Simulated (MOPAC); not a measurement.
# PM7 run of C2H6O3S (dimethyl sulfite)

What is the adiabatic ionisation energy of C2H6O3S (dimethyl sulfite) at PM7? 

The results are computed with MOPAC 23.2.5.

1 further run of the same task is left out (set aside as unsound or not needed).

**Measured values to compare with.**

CRC Handbook of Chemistry and Physics quotes, for the gas at 298.15 K: heat of formation -115.5 kcal/mol.

How close the calculation comes is told below.

## (1) Starting point

C2H6O3S: 12 atoms, total charge 0, spin state singlet. SMILES: `COS(=O)OC`. All atoms were displaced at random from a relaxed shape. The run starts from this shape.

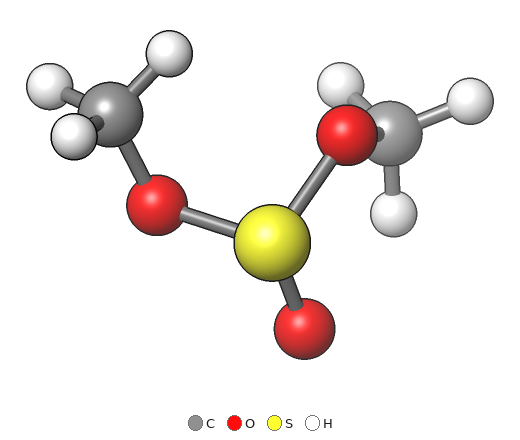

Viewed from a chosen angle; carbon grey, oxygen red, sulfur yellow, hydrogen white.

## (2) A geometry optimisation at PM7

Contents of c2h6o3s.mop:

```
GNORM=0.02 DISP MULLIK SINGLET CYCLES=300 EF GRADIENTS PM7 AUX(PRECISION=9) THREADS=1
optimise of C2H6O3S
COS(=O)OC
C -1.118079 1 -1.572814 1 0.675255 1
O -0.216956 1 -1.356488 1 -0.390137 1
S 1.237910 1 -0.660411 1 0.008023 1
O 1.888048 1 -0.460104 1 -1.246584 1
O 0.679536 1 0.859818 1 0.558824 1
C 0.440849 1 1.839144 1 -0.423889 1
H -2.091684 1 -1.759596 1 0.264213 1
H -1.145832 1 -0.709387 1 1.328124 1
H -0.789470 1 -2.464347 1 1.250553 1
H 1.001990 1 1.609661 1 -1.332554 1
H -0.615892 1 1.873087 1 -0.665204 1
H 0.786194 1 2.802261 1 -0.020709 1
```

Started as:

```sh
mopac c2h6o3s.mop
```

c2h6o3s.out, cut to the lines that bear on the results:

```text
MOPAC v23.2.5
PM7 CALCULATION RESULTS
[...]
 *  GNORM      - EXIT WHEN GRADIENT NORM DROPS BELOW 0.020
[...]
           Empirical Formula: C2 H6 O3 S  =    12 atoms
      MOLECULAR POINT GROUP   :   C1
[...]
 CYCLE:     1 TIME:   0.004 TIME LEFT:  2.00D  GRAD.:    73.347 HEAT: -111.5493
[...]
 CYCLE:   219 TIME:   0.004 TIME LEFT:  2.00D  GRAD.:     0.307 HEAT: -119.7307
[...]
     SCF FIELD WAS ACHIEVED
[...]
                              SUM =       -119.73072 KCAL/MOL = FINAL HEAT OF FORMATION
          TOTAL ENERGY            =      -1388.92593 EV
          ELECTRONIC ENERGY       =      -4950.43768 EV
          CORE-CORE REPULSION     =       3561.51174 EV
          COSMO AREA              =        128.53 SQUARE ANGSTROMS
          COSMO VOLUME            =        119.20 CUBIC ANGSTROMS
          GRADIENT NORM           =          0.30697          =       0.08861 PER ATOM
          IONIZATION POTENTIAL    =          9.639618 EV
          HOMO LUMO ENERGIES (EV) =         -9.640  0.594
          NO. OF FILLED LEVELS    =         19
          MOLECULAR WEIGHT        =        110.1276         POINT GROUP:  Cs
[...]
                             CARTESIAN COORDINATES
   1    C       -1.186302007    -1.366206116     0.237791601
   2    O        0.167561488    -1.461474892     0.600230955
   3    S        1.390642486    -0.718957025    -0.248382464
   4    O        0.888220286    -0.555648126    -1.613423370
   5    O        1.344979257     0.796115576     0.437291107
   6    C        0.468590255     1.806522670     0.008576221
   7    H       -1.659631518    -2.201511104     0.774280891
   8    H       -1.327383856    -1.483603382    -0.844878354
   9    H       -1.593760434    -0.410872887     0.587737052
  10    H        0.906525352     2.725950622     0.424196046
  11    H        0.425110546     1.869668663    -1.086849339
  12    H       -0.526947970     1.634390273     0.433237010
[...]
              NET ATOMIC CHARGES AND DIPOLE CONTRIBUTIONS
  ATOM NO.   TYPE          CHARGE      No. of ELECS.   s-Pop       p-Pop       d-Pop
    1          C          -0.123434        4.1234     1.07913     3.04430
    2          O          -0.660559        6.6606     1.86893     4.79163
    3          S           1.614965        4.3850     1.77677     2.27325     0.33501
    4          O          -0.836118        6.8361     1.89491     4.94121
    5          O          -0.660506        6.6605     1.86890     4.79160
    6          C          -0.123383        4.1234     1.07908     3.04430
    7          H           0.140070        0.8599     0.85993
    8          H           0.137311        0.8627     0.86269
    9          H           0.117211        0.8828     0.88279
   10          H           0.140125        0.8599     0.85988
   11          H           0.137200        0.8628     0.86280
   12          H           0.117119        0.8829     0.88288
 DIPOLE           X         Y         Z       TOTAL
 POINT-CHG.     0.552    -0.200     1.223     1.356
 HYBRID        -1.135     0.579    -0.180     1.287
 SUM           -0.583     0.379     1.043     1.253
[...]
 * JOB ENDED NORMALLY *
[...]
```

Wall time 0.48 s (1 thread of Intel Xeon 6975P-C (Granite Rapids), shared host).

The path in brief:

```csv
step,energy from the first frame kept (eV),largest force (eV/Å)
0,0.0000,1.9113
9,-0.1320,0.2166
18,-0.1424,0.0524
27,-0.1547,0.0634
36,-0.1641,0.0341
45,-0.1712,0.1152
54,-0.1728,0.0118
63,-0.1741,0.0859
72,-0.1973,0.3833
81,-0.2482,0.3099
90,-0.2923,0.2593
99,-0.3170,0.1440
108,-0.3243,0.0440
117,-0.3274,0.0756
126,-0.3366,0.0353
135,-0.3428,0.0412
144,-0.3438,0.0247
153,-0.3496,0.0634
162,-0.3532,0.0209
171,-0.3539,0.0188
180,-0.3545,0.0431
189,-0.3548,0.0088
198,-0.3548,0.0043
207,-0.3548,0.0026
216,-0.3548,0.0042
218,-0.3548,0.0085
```

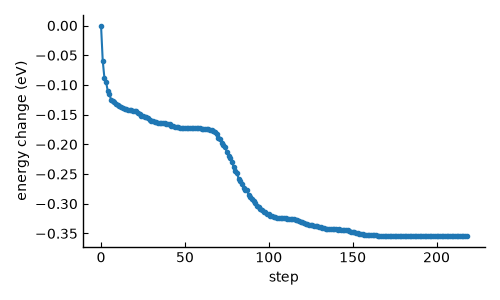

Energy along the run.

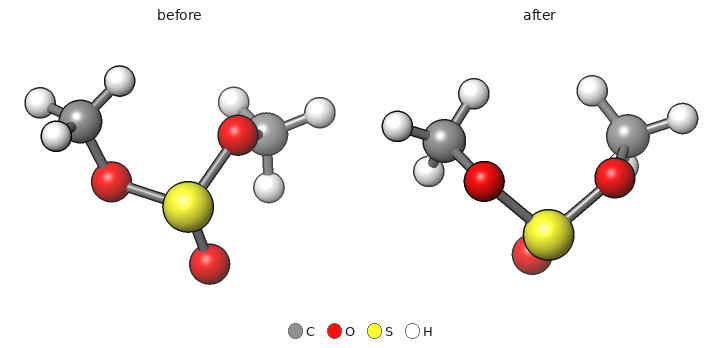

Before and after, at one scale.

After the run. Bond lengths: C1–O2 1.405 Å, O2–S3 1.664 Å, S3–O4 1.464 Å, S3–O5 1.664 Å, O5–C6 1.405 Å, C1–H7 1.100 Å, C1–H8 1.098 Å, C1–H9 1.096 Å, C6–H10 1.100 Å, C6–H11 1.098 Å, C6–H12 1.096 Å. Some angles: C1–O2–S3 123.1°, O2–S3–O4 105.9°, O2–S3–O5 100.1°, O4–S3–O5 105.9°, S3–O5–C6 123.1°, O2–C1–H7 103.7°, O2–C1–H8 111.8°, O2–C1–H9 109.6°, O5–C6–H10 103.7°, O5–C6–H11 111.8°.

## (3) The doublet cation: a geometry optimisation at PM7

Contents of run.mop:

```
DISP GNORM=0.05 CYCLES=300 DOUBLET CHARGE=1 UHF PM7 AUX(PRECISION=6) T=10M THREADS=1
PM7 optimise

C     -1.186302 1    -1.366206 1     0.237792 1
O      0.167561 1    -1.461475 1     0.600231 1
S      1.390642 1    -0.718957 1    -0.248382 1
O      0.888220 1    -0.555648 1    -1.613423 1
O      1.344979 1     0.796116 1     0.437291 1
C      0.468590 1     1.806523 1     0.008576 1
H     -1.659632 1    -2.201511 1     0.774281 1
H     -1.327384 1    -1.483603 1    -0.844878 1
H     -1.593760 1    -0.410873 1     0.587737 1
H      0.906525 1     2.725951 1     0.424196 1
H      0.425111 1     1.869669 1    -1.086849 1
H     -0.526948 1     1.634390 1     0.433237 1
```

Started as:

```sh
mopac run.mop
```

run.out:

```text
MOPAC v23.2.5
PM7 CALCULATION RESULTS

 *  PM7        - The PM7 Hamiltonian to be used
 *  DOUBLET    - SPIN STATE DEFINED AS A DOUBLET
 *  UHF        - UNRESTRICTED HARTREE-FOCK CALCULATION
 *
 *
 *
 *                 CHARGE ON SYSTEM = +1
 *
 *
 *
 *  THREADS=1  - MULTI-THREADING NOT USED
 *  CYCLES=    - DO A MAXIMUM OF 300 STEPS
 *  GNORM      - EXIT WHEN GRADIENT NORM DROPS BELOW 0.050
 *  AUX        - OUTPUT AUXILIARY INFORMATION
 *  DISP       - PRINT DISPERSION AND HYDROGEN BOND ENERGIES
DISP GNORM=0.05 CYCLES=300 DOUBLET CHARGE=1 UHF PM7 AUX(PRECISION=6) T=10M THREADS=1
 PM7 optimise

   ATOM   CHEMICAL          X               Y               Z
  NUMBER   SYMBOL      (ANGSTROMS)     (ANGSTROMS)     (ANGSTROMS)

     1       C         -1.18630200  *  -1.36620600  *   0.23779200  *
     2       O          0.16756100  *  -1.46147500  *   0.60023100  *
     3       S          1.39064200  *  -0.71895700  *  -0.24838200  *
     4       O          0.88822000  *  -0.55564800  *  -1.61342300  *
     5       O          1.34497900  *   0.79611600  *   0.43729100  *
     6       C          0.46859000  *   1.80652300  *   0.00857600  *
     7       H         -1.65963200  *  -2.20151100  *   0.77428100  *
     8       H         -1.32738400  *  -1.48360300  *  -0.84487800  *
     9       H         -1.59376000  *  -0.41087300  *   0.58773700  *
    10       H          0.90652500  *   2.72595100  *   0.42419600  *
    11       H          0.42511100  *   1.86966900  *  -1.08684900  *
    12       H         -0.52694800  *   1.63439000  *   0.43323700  *

          CARTESIAN COORDINATES

    NO.       ATOM           X           Y           Z

     1         C         -1.1863     -1.3662      0.2378
     2         O          0.1676     -1.4615      0.6002
     3         S          1.3906     -0.7190     -0.2484
     4         O          0.8882     -0.5556     -1.6134
     5         O          1.3450      0.7961      0.4373
     6         C          0.4686      1.8065      0.0086
     7         H         -1.6596     -2.2015      0.7743
     8         H         -1.3274     -1.4836     -0.8449
     9         H         -1.5938     -0.4109      0.5877
    10         H          0.9065      2.7260      0.4242
    11         H          0.4251      1.8697     -1.0868
    12         H         -0.5269      1.6344      0.4332

           Empirical Formula: C2 H6 O3 S  =    12 atoms

      MOLECULAR POINT GROUP   :   Cs

 DOUBLET STATE CALCULATION

          UHF CALCULATION, NO. OF ALPHA ELECTRONS =   19
                           NO. OF BETA  ELECTRONS =   18

          Geometry optimization using EF

          DIAGONAL MATRIX USED AS START HESSIAN

 CYCLE:     1 TIME:   0.023 TIME LEFT: 10.00M  GRAD.:   139.671 HEAT:  94.84368
 CYCLE:     2 TIME:   0.008 TIME LEFT: 10.00M  GRAD.:    98.107 HEAT:  88.37310
 CYCLE:     3 TIME:   0.004 TIME LEFT: 10.00M  GRAD.:    52.174 HEAT:  85.33918
 CYCLE:     4 TIME:   0.004 TIME LEFT: 10.00M  GRAD.:    55.902 HEAT:  84.75472
 CYCLE:     5 TIME:   0.004 TIME LEFT: 10.00M  GRAD.:    50.814 HEAT:  84.35967
 CYCLE:     6 TIME:   0.000 TIME LEFT: 10.00M  GRAD.:    35.277 HEAT:  83.46158
 CYCLE:     7 TIME:   0.004 TIME LEFT: 10.00M  GRAD.:    18.625 HEAT:  82.99326
 CYCLE:     8 TIME:   0.004 TIME LEFT: 10.00M  GRAD.:    21.243 HEAT:  82.81011
 CYCLE:     9 TIME:   0.004 TIME LEFT: 10.00M  GRAD.:    17.093 HEAT:  82.59981
 CYCLE:    10 TIME:   0.000 TIME LEFT: 10.00M  GRAD.:    15.181 HEAT:  82.28653
[... 130 lines of further cycles ...]
 CYCLE:   141 TIME:   0.000 TIME LEFT:  9.99M  GRAD.:     0.078 HEAT:  75.87976
 CYCLE:   142 TIME:   0.004 TIME LEFT:  9.99M  GRAD.:     0.057 HEAT:  75.87976
 CYCLE:   143 TIME:   0.004 TIME LEFT:  9.99M  GRAD.:     0.202 HEAT:  75.87984
 CYCLE:   144 TIME:   0.000 TIME LEFT:  9.99M  GRAD.:     0.095 HEAT:  75.87979
 CYCLE:   145 TIME:   0.004 TIME LEFT:  9.99M  GRAD.:     0.093 HEAT:  75.87979
 CYCLE:   146 TIME:   0.004 TIME LEFT:  9.99M  GRAD.:     0.060 HEAT:  75.87979
 CYCLE:   147 TIME:   0.000 TIME LEFT:  9.99M  GRAD.:     0.108 HEAT:  75.87977
 CYCLE:   148 TIME:   0.004 TIME LEFT:  9.99M  GRAD.:     0.051 HEAT:  75.87977
 CYCLE:   149 TIME:   0.000 TIME LEFT:  9.99M  GRAD.:     0.263 HEAT:  75.87988
 CYCLE:   150 TIME:   0.004 TIME LEFT:  9.99M  GRAD.:     0.028 HEAT:  75.87978

     GRADIENT =  0.02827 IS LESS THAN CUTOFF =  0.05000

 -------------------------------------------------------------------------------
 DISP GNORM=0.05 CYCLES=300 DOUBLET CHARGE=1 UHF PM7 AUX(PRECISION=6) T=10M THREADS=1
 PM7 optimise

     GEOMETRY OPTIMISED USING EIGENVECTOR FOLLOWING (EF).
     SCF FIELD WAS ACHIEVED

                              PM7 CALCULATION

          FINAL HEAT OF FORMATION =         75.87978 KCAL/MOL =     317.48098 KJ/MOL

          TOTAL ENERGY            =     -31833.80796 KCAL/MOL = ELECTRONIC ENERGY + CORE-CORE REPULSION
          ENERGY OF ATOMS         =      31910.36646 KCAL/MOL
                              SUM =         76.55850 KCAL/MOL
          DISPERSION ENERGY       =         -0.67872 KCAL/MOL
                              SUM =         75.87978 KCAL/MOL = FINAL HEAT OF FORMATION

          TOTAL ENERGY            =      -1380.44457 EV
          ELECTRONIC ENERGY       =      -4831.02125 EV
          CORE-CORE REPULSION     =       3450.57669 EV
          COSMO AREA              =        133.48 SQUARE ANGSTROMS
          COSMO VOLUME            =        118.34 CUBIC ANGSTROMS

          GRADIENT NORM           =          0.02827          =       0.00816 PER ATOM
          IONIZATION POTENTIAL    =         15.213564 EV
          ALPHA SOMO LUMO (EV)    =        -15.214 -5.519
          BETA  SOMO LUMO (EV)    =        -16.736 -6.924
          NO. OF ALPHA ELECTRONS  =         19
          NO. OF BETA  ELECTRONS  =         18
          MOLECULAR WEIGHT        =        110.1276         POINT GROUP:  Cs

          MOLECULAR DIMENSIONS (Angstroms)

            Atom       Atom       Distance
            H    10    H     8     6.34663
            H     7    O     4     3.50476
            H     9    H    11     2.32530

          SCF CALCULATIONS        =        162

          WALL-CLOCK TIME         =      0.453 SECONDS
          COMPUTATION TIME        =      0.440 SECONDS

   ATOM   CHEMICAL          X               Y               Z
  NUMBER   SYMBOL      (ANGSTROMS)     (ANGSTROMS)     (ANGSTROMS)

     1       C         -1.00435671  *  -2.31735720  *   0.28365230  *
     2       O         -0.09507002  *  -1.28306029  *   0.67055265  *
     3       S          0.71539081  *  -0.37471750  *  -0.34300213  *
     4       O          0.33244581  *  -0.26357985  *  -1.68206264  *
     5       O          1.06196138  *   0.90667836  *   0.52149302  *
     6       C          1.37254731  *   2.19242914  *  -0.02307712  *
     7       H         -1.43345358  *  -2.60539559  *   1.26576481  *
     8       H         -0.45324335  *  -3.16038436  *  -0.15329492  *
     9       H         -1.78912729  *  -1.93274739  *  -0.37963403  *
    10       H          1.43106410  *   2.80809655  *   0.89850605  *
    11       H          2.34833051  *   2.16461784  *  -0.52545397  *
    12       H          0.56839142  *   2.55461248  *  -0.67573884  *

                             CARTESIAN COORDINATES

   1    C       -1.004356708    -2.317357199     0.283652295
   2    O       -0.095070024    -1.283060290     0.670552646
   3    S        0.715390813    -0.374717502    -0.343002134
   4    O        0.332445812    -0.263579850    -1.682062644
   5    O        1.061961377     0.906678365     0.521493024
   6    C        1.372547306     2.192429141    -0.023077122
   7    H       -1.433453577    -2.605395591     1.265764807
   8    H       -0.453243347    -3.160384357    -0.153294919
   9    H       -1.789127294    -1.932747387    -0.379634026
  10    H        1.431064101     2.808096546     0.898506047
  11    H        2.348330509     2.164617841    -0.525453970
  12    H        0.568391416     2.554612483    -0.675738838

           Empirical Formula: C2 H6 O3 S  =    12 atoms

      MOLECULAR POINT GROUP   :   Cs

          ALPHA EIGENVALUES
 -36.76606 -35.40093 -35.26250 -30.39586 -29.19795 -25.98700 -23.16604 -21.99496
 -21.57877 -20.48974 -20.39655 -20.28050 -19.10699 -18.64369 -17.85246 -17.36401
 -17.21395 -16.86561 -15.21356  -5.51878  -4.74313  -4.59163  -2.73483  -2.70017
  -2.04573  -1.99416  -1.14351  -0.82156  -0.07163   0.84336   0.84498   0.85538
   0.85970   1.42517   1.43939

           BETA EIGENVALUES
 -36.19832 -34.70271 -34.61452 -30.24312 -29.00026 -25.63833 -22.94282 -21.69413
 -21.27059 -20.38864 -20.27666 -19.98321 -18.92091 -18.59373 -17.59729 -17.17030
 -17.07537 -16.73641  -6.92363  -4.82230  -3.98118  -3.39648  -2.60105  -1.81646
  -1.71706  -1.67531  -0.68805  -0.57284   0.42467   0.85244   0.85667   0.86766
   0.87469   1.43444   1.45940

              NET ATOMIC CHARGES AND DIPOLE CONTRIBUTIONS

  ATOM NO.   TYPE          CHARGE      No. of ELECS.   s-Pop       p-Pop       d-Pop
    1          C          -0.108202        4.1082     1.10317     3.00503
    2          O          -0.592286        6.5923     1.85854     4.73374
    3          S           2.019997        3.9800     1.47266     1.98625     0.52109
    4          O          -0.630960        6.6310     1.88193     4.74903
    5          O          -0.592292        6.5923     1.85855     4.73374
    6          C          -0.108161        4.1082     1.10319     3.00497
    7          H           0.194110        0.8059     0.80589
    8          H           0.156788        0.8432     0.84321
    9          H           0.155078        0.8449     0.84492
   10          H           0.194145        0.8059     0.80585
   11          H           0.156691        0.8433     0.84331
   12          H           0.155089        0.8449     0.84491
 DIPOLE           X         Y         Z       TOTAL
 POINT-CHG.     1.377    -0.755    -0.370     1.614
 HYBRID        -0.455     0.264     0.352     0.633
 SUM            0.923    -0.491    -0.018     1.045

          ATOMIC ORBITAL ELECTRON POPULATIONS

     Atom    s        px        py        pz      x^2-y^2     xz        z^2       yz        xy
    1  C   1.10317   0.94689   0.88379   1.17435
    2  O   1.85854   1.62483   1.56727   1.54164
    3  S   1.47266   0.69789   0.68079   0.60758   0.05353   0.10382   0.14594   0.14116   0.07663
    4  O   1.88193   1.65504   1.71619   1.37780
    5  O   1.85855   1.83442   1.34831   1.55100
    6  C   1.10319   1.13158   0.72992   1.14346
    7  H   0.80589
    8  H   0.84321
    9  H   0.84492
   10  H   0.80585
   11  H   0.84331
   12  H   0.84491

                    (SZ)    =    0.500000
                    (S**2)  =    0.766555

          ATOMIC ORBITAL SPIN POPULATIONS

    Atom   Total    s     px     py     pz   x^2-y^2  xz     z^2    yz     xy
         Atomic
    1  C  0.0019 -0.001  0.009 -0.003 -0.003
    2  O  0.1681  0.009  0.047 -0.001  0.113
    3  S  0.5609  0.266  0.148  0.030 -0.015  0.022 -0.001  0.067 -0.005  0.048
    4  O  0.0867 -0.002  0.047 -0.009  0.050
    5  O  0.1679  0.009  0.001  0.053  0.105
    6  C  0.0020 -0.001 -0.002  0.010 -0.005
    7  H  0.0070  0.007
    8  H -0.0003 -0.000
    9  H -0.0004 -0.000
   10  H  0.0070  0.007
   11  H -0.0003 -0.000
   12  H -0.0004 -0.000

 *                    *
 * JOB ENDED NORMALLY *
 *                    *

 TOTAL JOB TIME:             0.45 SECONDS

 == MOPAC DONE ==
```

It took 0.48 s on 1 thread of Intel Xeon 6975P-C (Granite Rapids), shared host.

Steps, from the record of the run:

```csv
step,energy from the first frame kept (eV),largest force (eV/Å)
0,0.0000,4.5929
6,-0.5139,0.4246
12,-0.5991,0.3834
18,-0.6218,0.0722
24,-0.6296,0.1089
30,-0.6498,0.2895
36,-0.7130,0.5987
42,-0.7609,0.1681
48,-0.7843,0.1019
54,-0.7936,0.1160
60,-0.8049,0.1253
66,-0.8112,0.0366
72,-0.8120,0.0285
78,-0.8136,0.0283
84,-0.8172,0.1234
90,-0.8196,0.0526
96,-0.8210,0.0232
102,-0.8212,0.0049
108,-0.8212,0.0111
114,-0.8215,0.0602
120,-0.8220,0.0199
126,-0.8222,0.0140
132,-0.8223,0.0043
138,-0.8223,0.0051
144,-0.8224,0.0020
149,-0.8224,0.0006
```

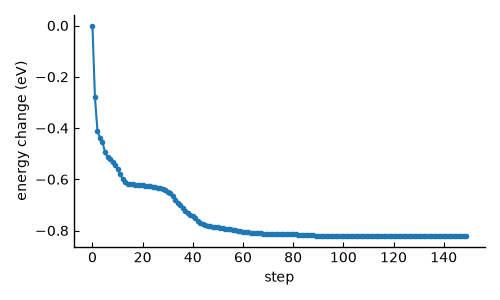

Energy along the run.

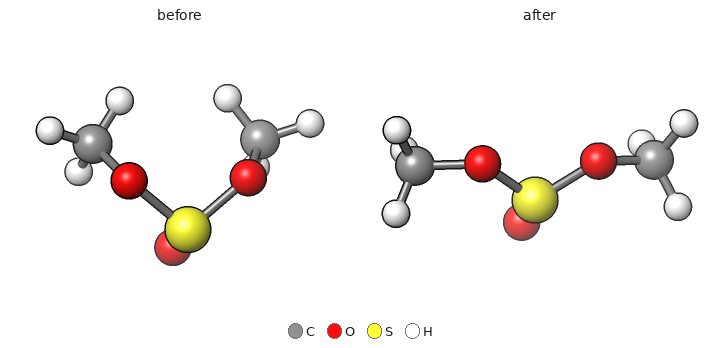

Before and after, at one scale.

After the run. Bond lengths: C1–O2 1.430 Å, O2–S3 1.584 Å, S3–O4 1.397 Å, S3–O5 1.584 Å, O5–C6 1.430 Å, C1–H7 1.110 Å, C1–H8 1.098 Å, C1–H9 1.097 Å, C6–H10 1.110 Å, C6–H11 1.098 Å, C6–H12 1.097 Å. Some angles: C1–O2–S3 124.5°, O2–S3–O4 121.2°, O2–S3–O5 103.1°, O4–S3–O5 121.2°, S3–O5–C6 124.5°, O2–C1–H7 101.2°, O2–C1–H8 110.1°, O2–C1–H9 111.4°, O5–C6–H10 101.2°, O5–C6–H11 110.1°.

## (4) Summary of results

At PM7:

```
                                                               quantity            value
                                    run 1, PM7: total energy at the end     -51.04209 Eh
                                              run 1, PM7: dipole moment           1.25 D
                                                run 1, PM7: HOMO energy         -9.64 eV
                                                run 1, PM7: LUMO energy          0.59 eV
                                              run 1, PM7: HOMO–LUMO gap         10.23 eV
                                          run 1, PM7: dispersion energy     -2.95 kJ/mol
                                          run 1, PM7: heat of formation  -119.7 kcal/mol
                                doublet cation: total energy at the end     -50.73040 Eh
                             doublet cation: HOMO energy (over α and β)        -15.21 eV
                             doublet cation: LUMO energy (over α and β)         -6.92 eV
                                      doublet cation: dispersion energy     -2.84 kJ/mol
                                      doublet cation: heat of formation    75.9 kcal/mol
                                                   doublet cation: ⟨S²⟩            0.767
adiabatic ionisation energy (to the doublet cation, no zero-point term)         8.482 eV
```

In words: The adiabatic ionisation energy (to the doublet cation, no zero-point term) is 8.48 eV (818 kJ/mol). The optimisation (run 1, PM7) took 218 steps and changed the energy by -0.355 eV. Mulliken charges (run 1, PM7) run from -0.86 on O4 to +1.67 on S3. The measured heat of formation at 298 K is -115.5 kcal/mol (CRC Handbook of Chemistry and Physics); the method is off by -4.2 kcal/mol. The optimisation (doublet cation) took 149 steps and changed the energy by -0.822 eV.
